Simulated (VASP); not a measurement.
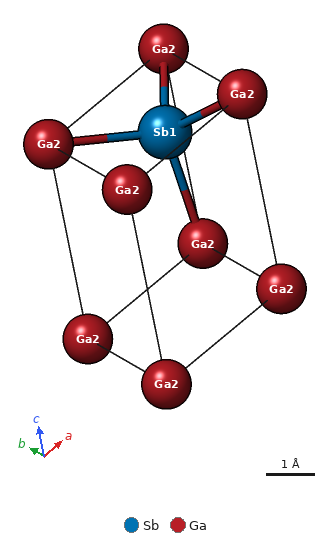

Figure 1. The structure as given in the input (ball-and-stick view of the cell of the calculation, seen slightly off an axis; atoms are numbered from 1 in the order of the input).

# Run report: GaSb, single-point calculation

System: GaSb (2 atoms in the cell).
Method: Kohn-Sham DFT of a periodic cell, PBE, VASP PAW PBE potentials, minimal, no spin polarisation (VASP 6.6.1).

The structure derives from an entry of the Crystallography Open Database. It belongs to a series of runs on one base structure; here: EDIFF = 0.01; atoms moved at random by about 0.02 A.

### OSZICAR
```
N       E                     dE             d eps       ncg     rms          rms(c)
DAV:   1     0.193676726659E+02    0.19368E+02   -0.32304E+03  1792   0.801E+02
DAV:   2    -0.678574694418E+01   -0.26153E+02   -0.25532E+02  2384   0.935E+01
DAV:   3    -0.739168996882E+01   -0.60594E+00   -0.60421E+00  2336   0.178E+01
DAV:   4    -0.739468402972E+01   -0.29941E-02   -0.29941E-02  2568   0.151E+00
DAV:   5    -0.739469292261E+01   -0.88929E-05   -0.88931E-05  1904   0.714E-02    0.377E+00
RMM:   6    -0.734487217795E+01    0.49821E-01   -0.23409E-02  1237   0.111E+00    0.229E+00
RMM:   7    -0.732326999800E+01    0.21602E-01   -0.49738E-02  1826   0.173E+00    0.194E-01
RMM:   8    -0.732425793886E+01   -0.98794E-03   -0.44614E-03   906   0.590E-01
   1 F= -.73242579E+01 E0= -.73242343E+01  d E =-.472024E-04
```

### Parts of OUTCAR
```
SYSTEM = GaSb
   PREC = Accurate
   ENCUT = 500
   EDIFF = 0.01
   ISMEAR = 0
   LREAL = .False.
   LASPH = .True.
   NELM = 80
   ISIF = 2
   GGA = PE

 Found    112 irreducible k-points:

 Following reciprocal coordinates:
            Coordinates               Weight
  0.000000  0.000000  0.000000      1.000000
  0.166667  0.000000  0.000000      2.000000
  0.000000  0.166667  0.000000      2.000000
  0.000000  0.000000  0.166667      2.000000
  0.166667  0.166667  0.166667      2.000000
  0.333333  0.000000  0.000000      2.000000
   k-points           NKPTS =    112   k-points in BZ     NKDIM =    112   number of bands    NBANDS=      8
   number of dos      NEDOS =    301   number of ions     NIONS =      2
   total plane-waves  NPLWV =  32768
   dimension x,y,z NGX =    32 NGY =   32 NGZ =   32
   dimension x,y,z NGXF=    64 NGYF=   64 NGZF=   64
   ions per type =               1   1
   NGX,Y,Z   is equivalent  to a cutoff of  12.30, 12.30, 12.30 a.u.
   NGXF,Y,Z  is equivalent  to a cutoff of  24.59, 24.59, 24.59 a.u.
 SYSTEM =  GaSb
   PREC   = accura    normal or accurate (medium, high low for compatibility)
   ISTART =      0    job   : 0-new  1-cont  2-samecut
   ICHARG =      2    charge: 1-file 2-atom 10-const
   ISPIN  =      1    spin polarized calculation?
   LNONCOLLINEAR =      F non collinear calculations
   LSORBIT =      F    spin-orbit coupling
   LASPH  =      T    aspherical Exc in radial PAW
   ENCUT  =  500.0 eV  36.75 Ry    6.06 a.u.   7.89  7.89  7.89*2*pi/ulx,y,z
   NELM   =     80;   NELMIN=  2; NELMDL= -5     # of ELM steps
   EDIFF  = 0.1E-01   stopping-criterion for ELM
   LREAL  =      F    real-space projection
   EDIFFG = 0.1E+00   stopping-criterion for IOM
   NSW    =      0    number of steps for IOM
   IBRION =     -1    ionic relax: 0-MD 1-quasi-New 2-CG
   NFREE  =      0    steps in history (QN), initial steepest desc. (CG)
   ISIF   =      2    stress and relaxation
   ISYM   =      2    0-nonsym 1-usesym 2-fastsym
   POTIM  = 0.5000    time-step for ionic-motion
   TEBEG  =    0.0;   TEEND  =   0.0 temperature during run
   PSTRESS=    0.0 pullay stress
   NELECT =       8.0000    total number of electrons
   NUPDOWN=      -1.0000    fix difference up-down
   EMIN   =  10.00;   EMAX   =-10.00  energy-range for DOS
   EFERMI =   0.00;   METHOD = LEGACY
   ISMEAR =     0;   SIGMA  =   0.02  broadening in eV -4-tet -1-fermi 0-gaus
   EFERMI_NEDOS =   21; number of points for ismear=-14 and -15
   IALGO  =     68    algorithm
   IMIX   =      4    mixing-type and parameters
     AMIX     =   0.40;   BMIX     =  1.00
     AMIX_MAG =   1.60;   BMIX_MAG =  1.00
  volume/ion in A,a.u.               =      28.62       193.17
  Fermi-wavevector in a.u.,A,eV,Ry     =   0.849536  1.605391  9.819490  0.721712
  Thomas-Fermi vector in A             =   1.965373
   LORBIT       =      0    0 simple, 1 ext, 2 COOP (PROOUT), +10 PAW based schemes
   GGA     = PE    functional components
   LHFCALC =     F    Hartree Fock is set to
   AEXX    =    0.0000 exact exchange contribution
   IVDW    =     0    specifies the selected vdW correction
   LEPSILON=     F    determine dielectric tensor
   LRPA    =     F    only Hartree local field effects (RPA)
 non-spin polarized calculation
 RMM-DIIS sequential band-by-band and
 Gauss-broadening in eV      SIGMA  =   0.02
  energy-cutoff  :      500.00
  volume of cell :       57.25
 maximum number of plane-waves:      1464
   NGX = 15   NGY = 15   NGZ = 15

 number of electron       8.0000000 magnetization

 Free energy of the ion-electron system (eV)
  ---------------------------------------------------
  ext. energy  EPLUGINS =         0.00000000
  ---------------------------------------------------
  free energy    TOTEN  =        -7.32425794 eV

  energy without entropy =       -7.32421074  energy(sigma->0) =       -7.32423434

 E-fermi :   4.0096     XC(G=0):  -8.7784     alpha+bet : -9.1552

 val. band max:        3.9917020247   @ k =   0.0000   0.0000   0.0000
 cond. band min:       4.0274498315   @ k =   0.0000   0.0000   0.0000
 fundamental gap:      0.0357478068
 Fermi energy:         4.0095922180

 k-point     1 :       0.0000    0.0000    0.0000
  band No.  band energies     occupation
      1      -7.5220      2.00000
      2       3.8660      2.00000
      3       3.9623      1.99917
      4       3.9917      1.79414
      5       4.0274      0.20669
      6       6.6984      0.00000
      7       6.7205      0.00000
      8       6.7929      0.00000

 k-point     2 :       0.1667    0.0000    0.0000
  band No.  band energies     occupation
      1      -7.2496      2.00000
      2       1.2749      2.00000
      3       3.4845      2.00000
      4       3.5682      2.00000
      5       4.9601      0.00000
      6       7.2413      0.00000
      7       7.3214      0.00000
      8       7.9183      0.00000

 k-point     3 :       0.0000    0.1667    0.0000
  band No.  band energies     occupation
      1      -7.2458      2.00000
      2       1.1940      2.00000
      3       3.5477      2.00000
      4       3.5754      2.00000
      5       5.0194      0.00000
      6       7.2590      0.00000
      7       7.2859      0.00000
      8       7.9014      0.00000

 k-point     4 :       0.0000    0.0000    0.1667
  band No.  band energies     occupation
      1      -7.2490      2.00000
      2       1.2637      2.00000
      3       3.4844      2.00000
      4       3.5779      2.00000
      5       4.9684      0.00000
      6       7.2351      0.00000
      7       7.3248      0.00000
      8       7.9164      0.00000

 k-point     5 :       0.1667    0.1667    0.1667
  band No.  band energies     occupation
      1      -7.2484      2.00000
      2       1.2496      2.00000
      3       3.4883      2.00000
      4       3.5865      2.00000
      5       4.9789      0.00000
      6       7.2312      0.00000
      7       7.3251      0.00000
      8       7.9139      0.00000

 k-point     6 :       0.3333    0.0000    0.0000
  band No.  band energies     occupation
      1      -6.5250      2.00000
      2      -1.1923      2.00000
      3       2.9504      2.00000
      4       3.0334      2.00000
      5       4.5313      0.00000
      6       7.6562      0.00000
      7       7.7692      0.00000
      8      10.3845      0.00000

 [... further k-points ...]

------------------------ aborting loop because EDIFF is reached ----------------------------------------

  FORCE on cell =-STRESS in cart. coord.  units (eV):
  Direction    XX          YY          ZZ          XY          YZ          ZX
  --------------------------------------------------------------------------------------
  -------------------------------------------------------------------------------------
  Total        0.9500351      0.9508377      0.9495895     -0.0613801     -0.0915381      0.1306648
  in kB       26.5877647     26.6102254     26.5752928     -1.7177880     -2.5617920      3.6567966
  external PRESSURE =      26.5910943 kB  Pullay stress =       0.0000000 kB

 VOLUME and BASIS-vectors are now :
 -----------------------------------------------------------------------------
  energy-cutoff  :      500.00
  volume of cell :       57.25
      direct lattice vectors                 reciprocal lattice vectors
     0.000000000  3.059000000  3.059000000    -0.163452109  0.163452109  0.163452109
     3.059000000  0.000000000  3.059000000     0.163452109 -0.163452109  0.163452109
     3.059000000  3.059000000  0.000000000     0.163452109  0.163452109 -0.163452109

 POSITION                                       TOTAL-FORCE (eV/Angst)
 -----------------------------------------------------------------------------------
      4.57732      4.60050      4.58682         0.099054     -0.138255      0.069507
      3.05938      3.05447      0.00593        -0.099054      0.138255     -0.069507
 -----------------------------------------------------------------------------------
    total drift:                                0.000163     -0.000284      0.000048

  FREE ENERGIE OF THE ION-ELECTRON SYSTEM (eV)
  ---------------------------------------------------
  free  energy   TOTEN  =        -7.3242579389 eV

  energy  without entropy=       -7.3242107365  energy(sigma->0) =       -7.32423434
```

### CONTCAR
```
GaSb
   1.00000000000000
     0.0000000000000000    3.0590000000000002    3.0590000000000002
     3.0590000000000002    0.0000000000000000    3.0590000000000002
     3.0590000000000002    3.0590000000000002    0.0000000000000000
  Sb              Ga
     1     1
Direct
     0.7535129999999981    0.7459369999999979    0.7504089999999977
     0.0001660000000001    0.0017709999999980    0.9983519999999970

  0.00000000E+00  0.00000000E+00  0.00000000E+00
  0.00000000E+00  0.00000000E+00  0.00000000E+00
```

This output came from the following input.

### INCAR
```
SYSTEM = GaSb
PREC = Accurate
ENCUT = 500
EDIFF = 0.01
ISMEAR = 0
SIGMA = 0.02
LREAL = .False.
LASPH = .True.
NELM = 80
ALGO = Fast
ISIF = 2
LWAVE = .False.
LCHARG = .False.
GGA = PE
```

### KPOINTS
```
Automatic mesh
0
Gamma
  6 6 6
  0 0 0
```

### POSCAR
```
GaSb
1.0
    0.0000000000      3.0590000000      3.0590000000
    3.0590000000      0.0000000000      3.0590000000
    3.0590000000      3.0590000000      0.0000000000
Sb Ga
1 1
Direct
    0.7535130000      0.7459370000      0.7504090000
    0.0001660000      0.0017710000     -0.0016480000
```

Run as:
```bash
cat potpaw_PBE.64/Sb/POTCAR potpaw_PBE.64/Ga/POTCAR > POTCAR
mpirun -np 1 vasp_std > vasp.out
```

### Summary

| quantity | value |
| --- | --- |
| outcome | converged |
| space group (tolerance 0.01 Å) | Cm (8) |
| electrons treated | 8 |
| free energy | −7.3243 eV |
| Fermi energy | 4.010 eV |
| gap on the k-point mesh | 0.04 eV |
| pressure | 2.66 GPa |
| largest force (length of the vector) | 0.184 eV/Å |
| hardware | 1 thread of Intel Xeon @ 2.50GHz (Skylake/Cascade Lake), 176 GiB of memory available, shared host |
| wall time | 37 s |
| peak memory | 0.22 GiB |

Settings chosen away from the usual ones: EDIFF = 0.01; atoms moved at random by about 0.02 A. The settings depart from the standard set-up of this series, which can bear on the numbers.
